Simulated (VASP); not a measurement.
# AlN: geometry relaxation (part 1 of 3)

AlN (F-43m, 2 atoms in the cell), computed with Kohn-Sham DFT of a periodic cell, PBE, VASP PAW PBE potentials, recommended, no spin polarisation (VASP 6.6.1).

The structure derives from a Materials Project entry.

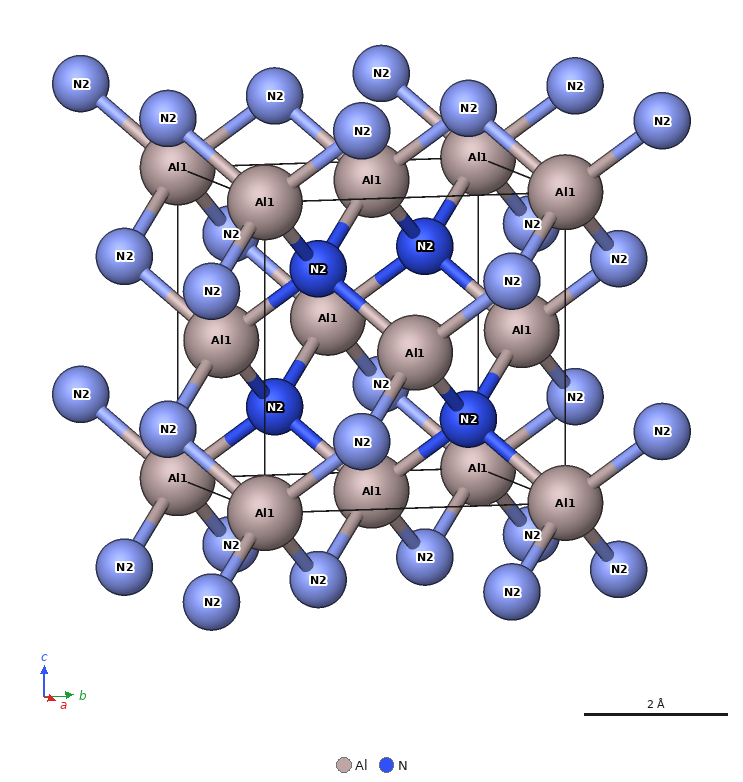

Fig. 1: The starting structure (ball-and-stick view of the cell 4 times as large as that of the calculation, set on its symmetry axes, seen slightly off an axis; neighbours outside the cell are drawn fainter; atoms are numbered from 1 in the order of the input). Near neighbours in the crystal (not all of them lie inside the picture): Al has 4 N at 1.91 Å; N has 4 Al at 1.91 Å.

**INCAR**
```
PREC = Accurate
ENCUT = 520
EDIFF = 1E-7
ISMEAR = 0
SIGMA = 0.02
LREAL = False
LASPH = True
NELM = 4
ALGO = Normal
ISIF = 3
LWAVE = False
LCHARG = False
GGA = PE
IBRION = 2
NSW = 80
EDIFFG = -0.002
```

**KPOINTS**
```
Automatic mesh
0
Gamma
  12 12 12
```

**POSCAR**
```
AlN                                     
1.0
    0.0000000000      2.2003089869      2.2003089869
    2.2003089869     -0.0000000000      2.2003089869
    2.2003089869      2.2003089869      0.0000000000
  Al              N             
     1     1
Direct
     0.0000000000000000    0.0000000000000000    0.0000000000000000
     0.7500000000000000    0.7500000000000000    0.7500000000000000
```

Hardware: 1 thread of Intel Xeon (Sapphire Rapids), 64 GiB of memory available, shared host.

Launched with:
```bash
cat potpaw_PBE.64/Al/POTCAR potpaw_PBE.64/N/POTCAR > POTCAR
mpirun -np 1 vasp_std > vasp.out
```

**OSZICAR**
```
N       E                     dE             d eps       ncg     rms          rms(c)
DAV:   1     0.850932127880E+01    0.85093E+01   -0.41000E+03  1240   0.830E+02
DAV:   2    -0.166901865602E+02   -0.25200E+02   -0.24424E+02  1544   0.141E+02
DAV:   3    -0.171846490490E+02   -0.49446E+00   -0.49446E+00  1408   0.244E+01
DAV:   4    -0.171862403692E+02   -0.15913E-02   -0.15913E-02  1696   0.124E+00
   1 F= -.17186240E+02 E0= -.17186240E+02  d E =-.171862E+02
       N       E                     dE             d eps       ncg     rms          rms(c)
DAV:   1    -0.414353116194E+02   -0.24251E+02   -0.63819E+02  1152   0.153E+02    0.349E+01
DAV:   2    -0.857946559614E+01    0.32856E+02   -0.28531E+02  1240   0.733E+01    0.929E+00
DAV:   3    -0.581214220962E+01    0.27673E+01   -0.33099E+01  1192   0.198E+01    0.379E+00
DAV:   4    -0.524378195332E+01    0.56836E+00   -0.38363E+00  1200   0.907E+00
   2 F= -.52437820E+01 E0= -.52437498E+01  d E =0.119425E+02
       N       E                     dE             d eps       ncg     rms          rms(c)
DAV:   1    -0.146821230987E+02   -0.88700E+01   -0.12142E+02  1232   0.910E+01    0.150E+01
DAV:   2    -0.107094936217E+02    0.39726E+01   -0.49740E+01  1152   0.318E+01    0.441E+00
DAV:   3    -0.100501726984E+02    0.65932E+00   -0.48279E+00  1240   0.108E+01    0.239E+00
DAV:   4    -0.989135462412E+01    0.15882E+00   -0.22926E-01  1448   0.310E+00
   3 F= -.98913546E+01 E0= -.98913454E+01  d E =0.729489E+01
       N       E                     dE             d eps       ncg     rms          rms(c)
DAV:   1    -0.140159787135E+02   -0.39658E+01   -0.42479E+01  1344   0.557E+01    0.911E+00
DAV:   2    -0.124060795344E+02    0.16099E+01   -0.16968E+01  1152   0.209E+01    0.213E+00
DAV:   3    -0.122796351455E+02    0.12644E+00   -0.89707E-01  1192   0.592E+00    0.119E+00
DAV:   4    -0.122489591508E+02    0.30676E-01   -0.40161E-02  1320   0.139E+00
   4 F= -.12248959E+02 E0= -.12248959E+02  d E =0.493728E+01
       N       E                     dE             d eps       ncg     rms          rms(c)
DAV:   1    -0.157180946599E+02   -0.34385E+01   -0.41388E+01  1216   0.586E+01    0.891E+00
DAV:   2    -0.140887827644E+02    0.16293E+01   -0.12437E+01  1168   0.200E+01    0.191E+00
DAV:   3    -0.140520621126E+02    0.36721E-01   -0.26883E-01  1168   0.479E+00    0.101E+00
DAV:   4    -0.140346042930E+02    0.17458E-01   -0.17978E-02  1432   0.924E-01
   5 F= -.14034604E+02 E0= -.14034604E+02  d E =0.315164E+01
       N       E                     dE             d eps       ncg     rms          rms(c)
DAV:   1    -0.150628660007E+02   -0.10108E+01   -0.10937E+01  1168   0.306E+01    0.456E+00
DAV:   2    -0.146258307677E+02    0.43704E+00   -0.29760E+00  1152   0.106E+01    0.909E-01
DAV:   3    -0.146209084061E+02    0.49224E-02   -0.41025E-02  1216   0.216E+00    0.446E-01
DAV:   4    -0.146175444044E+02    0.33640E-02   -0.26937E-03  1488   0.389E-01
   6 F= -.14617544E+02 E0= -.14617544E+02  d E =0.256870E+01
       N       E                     dE             d eps       ncg     rms          rms(c)
DAV:   1    -0.149011387718E+02   -0.28023E+00   -0.28568E+00  1152   0.157E+01    0.231E+00
DAV:   2    -0.147881215923E+02    0.11302E+00   -0.72126E-01  1152   0.546E+00    0.470E-01
DAV:   3    -0.147871089367E+02    0.10127E-02   -0.87941E-03  1280   0.104E+00    0.207E-01
DAV:   4    -0.147863428181E+02    0.76612E-03   -0.49129E-04  1488   0.183E-01
   7 F= -.14786343E+02 E0= -.14786343E+02  d E =0.239990E+01
       N       E                     dE             d eps       ncg     rms          rms(c)
DAV:   1    -0.148608618348E+02   -0.73753E-01   -0.72902E-01  1152   0.790E+00    0.116E+00
DAV:   2    -0.148322183872E+02    0.28643E-01   -0.17684E-01  1152   0.277E+00    0.241E-01
DAV:   3    -0.148319711875E+02    0.24720E-03   -0.21456E-03  1296   0.512E-01    0.100E-01
DAV:   4    -0.148317884386E+02    0.18275E-03   -0.10721E-04  1512   0.903E-02
   8 F= -.14831788E+02 E0= -.14831788E+02  d E =0.235445E+01
       N       E                     dE             d eps       ncg     rms          rms(c)
DAV:   1    -0.148508306811E+02   -0.18859E-01   -0.18385E-01  1152   0.397E+00    0.583E-01
DAV:   2    -0.148436384281E+02    0.71923E-02   -0.43682E-02  1160   0.140E+00    0.122E-01
DAV:   3    -0.148435758521E+02    0.62576E-04   -0.53598E-04  1328   0.255E-01    0.491E-02
DAV:   4    -0.148435315850E+02    0.44267E-04   -0.25367E-05  1464   0.452E-02
   9 F= -.14843532E+02 E0= -.14843532E+02  d E =0.234271E+01
       N       E                     dE             d eps       ncg     rms          rms(c)
DAV:   1    -0.148483154970E+02   -0.47396E-02   -0.46145E-02  1152   0.199E+00    0.292E-01
DAV:   2    -0.148465159787E+02    0.17995E-02   -0.10850E-02  1160   0.700E-01    0.616E-02
DAV:   3    -0.148465001773E+02    0.15801E-04   -0.13464E-04  1336   0.127E-01    0.243E-02
DAV:   4    -0.148464894956E+02    0.10682E-04   -0.61859E-06  1448   0.226E-02
  10 F= -.14846489E+02 E0= -.14846489E+02  d E =0.233975E+01
       N       E                     dE             d eps       ncg     rms          rms(c)
DAV:   1    -0.148476738068E+02   -0.11736E-02   -0.11558E-02  1152   0.994E-01    0.146E-01
DAV:   2    -0.148472246682E+02    0.44914E-03   -0.27038E-03  1160   0.351E-01    0.309E-02
DAV:   3    -0.148472207071E+02    0.39611E-05   -0.33846E-05  1352   0.637E-02    0.121E-02
DAV:   4    -0.148472181876E+02    0.25195E-05   -0.15329E-06  1464   0.113E-02
  11 F= -.14847218E+02 E0= -.14847218E+02  d E =0.233902E+01
       N       E                     dE             d eps       ncg     rms          rms(c)
DAV:   1    -0.148475053666E+02   -0.28466E-03   -0.28919E-03  1152   0.497E-01    0.730E-02
DAV:   2    -0.148473936278E+02    0.11174E-03   -0.67483E-04  1160   0.175E-01    0.155E-02
DAV:   3    -0.148473926379E+02    0.98995E-06   -0.84648E-06  1352   0.318E-02    0.605E-03
DAV:   4    -0.148473920784E+02    0.55949E-06   -0.38055E-07  1408   0.567E-03
  12 F= -.14847392E+02 E0= -.14847392E+02  d E =0.233885E+01
       N       E                     dE             d eps       ncg     rms          rms(c)
DAV:   1    -0.148474590284E+02   -0.66391E-04   -0.72339E-04  1152   0.249E-01    0.365E-02
DAV:   2    -0.148474313787E+02    0.27650E-04   -0.16857E-04  1160   0.877E-02    0.775E-03
DAV:   3    -0.148474311333E+02    0.24540E-06   -0.21183E-06  1344   0.159E-02    0.302E-03
DAV:   4    -0.148474310278E+02    0.10550E-06   -0.92609E-08   896   0.284E-03
  13 F= -.14847431E+02 E0= -.14847431E+02  d E =0.233881E+01
       N       E                     dE             d eps       ncg     rms          rms(c)
DAV:   1    -0.148474453203E+02   -0.14187E-04   -0.18140E-04  1152   0.124E-01    0.183E-02
DAV:   2    -0.148474385298E+02    0.67906E-05   -0.42277E-05  1160   0.440E-02    0.386E-03
DAV:   3    -0.148474384695E+02    0.60212E-07   -0.53254E-07  1344   0.797E-03
  14 F= -.14847438E+02 E0= -.14847438E+02  d E =0.233880E+01
       N       E                     dE             d eps       ncg     rms          rms(c)
DAV:   1    -0.148474401341E+02   -0.16044E-05   -0.26906E-05  1152   0.475E-02    0.727E-03
DAV:   2    -0.148474391791E+02    0.95501E-06   -0.62771E-06  1184   0.170E-02    0.165E-03
DAV:   3    -0.148474391669E+02    0.12205E-07   -0.78781E-08   648   0.313E-03
  15 F= -.14847439E+02 E0= -.14847439E+02  d E =0.233880E+01
```

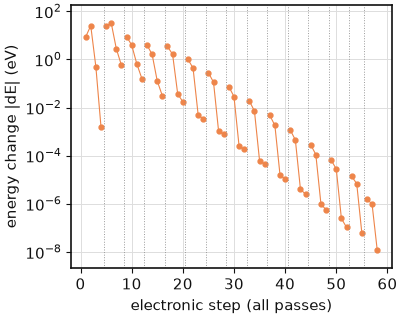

Fig. 2: Convergence of the self-consistent field: energy change |dE| against the electronic step. Each stretch between dotted lines is the SCF of one geometry step of a relaxation. The 15 ionic steps take 3 to 4 electronic steps each.

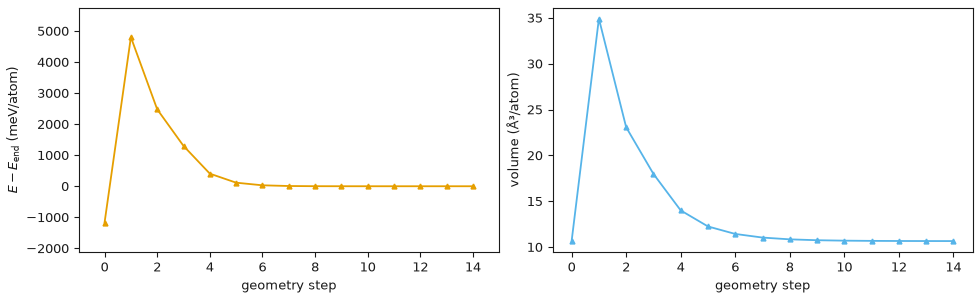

Fig. 3: Progress of the relaxation, step by step (steps are counted from 0). No atom moves by more than 0.005 Å. The lattice vectors keep their values. The space group stays F-43m (No. 216). Over 14 geometry steps the energy rises by 1169 meV per atom. All forces vanish by symmetry, so only the cell relaxes.

**Parts of OUTCAR**
```
PREC = Accurate
   ENCUT = 520
   EDIFF = 1E-7
   ISMEAR = 0
   LREAL = False
   LASPH = True
   NELM = 4
   ISIF = 3
   GGA = PE
   IBRION = 2
   NSW = 80
   EDIFFG = -0.002

 ion  position               nearest neighbor table
   1  0.000  0.000  0.000-   2 1.91   2 1.91   2 1.91   2 1.91
   2  0.750  0.750  0.750-   1 1.91   1 1.91   1 1.91   1 1.91

  LATTYP: Found a face centered cubic cell.
 ALAT       =     4.4006179738

  Lattice vectors:

 A1 = (   0.0000000000,   2.2003089869,   2.2003089869)
 A2 = (   2.2003089869,   0.0000000000,   2.2003089869)
 A3 = (   2.2003089869,   2.2003089869,   0.0000000000)

Analysis of symmetry for initial positions (statically):
=====================================================================
 Subroutine PRICEL returns:
 Original cell was already a primitive cell.

 Routine SETGRP: Setting up the symmetry group for a
 face centered cubic supercell.

 Subroutine GETGRP returns: Found 24 space group operations
 (whereof 24 operations were pure point group operations)
 out of a pool of 48 trial point group operations.

The static configuration has the point symmetry T_d .

Analysis of symmetry for dynamics (positions and initial velocities):
=====================================================================
 Subroutine PRICEL returns:
 Original cell was already a primitive cell.

 Routine SETGRP: Setting up the symmetry group for a
 face centered cubic supercell.

 Subroutine GETGRP returns: Found 24 space group operations
 (whereof 24 operations were pure point group operations)
 out of a pool of 48 trial point group operations.

The dynamic configuration has the point symmetry T_d .

 Subroutine INISYM returns: Found 24 space group operations
 (whereof 24 operations are pure point group operations),
 and found     1 'primitive' translations

----------------------------------------------------------------------------------------

                                     Primitive cell

  volume of cell :      21.3050

  direct lattice vectors                    reciprocal lattice vectors
     0.000000000  2.200308987  2.200308987    -0.227240812  0.227240812  0.227240812
     2.200308987  0.000000000  2.200308987     0.227240812 -0.227240812  0.227240812
     2.200308987  2.200308987  0.000000000     0.227240812  0.227240812 -0.227240812

  length of vectors
     3.111706811  3.111706811  3.111706811     0.393592631  0.393592631  0.393592631

  position of ions in fractional coordinates (direct lattice)
     0.000000000  0.000000000  0.000000000
     0.750000000  0.750000000  0.750000000

  ion indices of the primitive-cell ions
   primitive index   ion index
                 1           1
                 2           2

----------------------------------------------------------------------------------------

 KPOINTS: Automatic mesh

Automatic generation of k-mesh.
 Grid dimensions read from file:
 generate k-points for:   12   12   12

 Generating k-lattice:

  Cartesian coordinates                     Fractional coordinates (reciprocal lattice)
    -0.018936734  0.018936734  0.018936734     0.083333333  0.000000000  0.000000000
     0.018936734 -0.018936734  0.018936734     0.000000000  0.083333333  0.000000000
     0.018936734  0.018936734 -0.018936734     0.000000000  0.000000000  0.083333333

  Length of vectors
     0.032799386  0.032799386  0.032799386

  Shift w.r.t. Gamma in fractional coordinates (k-lattice)
     0.000000000  0.000000000  0.000000000

 Subroutine IBZKPT returns following result:
 ===========================================

 Found     72 irreducible k-points:

 Following reciprocal coordinates:
            Coordinates               Weight
  0.000000  0.000000  0.000000      1.000000
  0.083333  0.000000  0.000000      8.000000
  0.166667  0.000000  0.000000      8.000000
  0.250000  0.000000  0.000000      8.000000
  0.333333  0.000000  0.000000      8.000000
  0.416667  0.000000  0.000000      8.000000
  0.500000  0.000000  0.000000      4.000000
  0.083333  0.083333  0.000000      6.000000
  0.166667  0.083333  0.000000     24.000000
  0.250000  0.083333  0.000000     24.000000
  0.333333  0.083333  0.000000     24.000000
  0.416667  0.083333  0.000000     24.000000
  0.500000  0.083333  0.000000     24.000000
 -0.416667  0.083333  0.000000     24.000000
 -0.333333  0.083333  0.000000     24.000000
 -0.250000  0.083333  0.000000     24.000000
 -0.166667  0.083333  0.000000     24.000000
 -0.083333  0.083333  0.000000     12.000000
  0.166667  0.166667  0.000000      6.000000
  0.250000  0.166667  0.000000     24.000000
  0.333333  0.166667  0.000000     24.000000
  0.416667  0.166667  0.000000     24.000000
  0.500000  0.166667  0.000000     24.000000
 -0.416667  0.166667  0.000000     24.000000
 [... further k-points ...]
```

Timing: the PBE cell relaxation behind this (2 atoms in its input) took 25 s of wall time on one MPI rank of Intel Xeon Platinum 8488C (Sapphire Rapids). The machine was shared, so the time is rough.
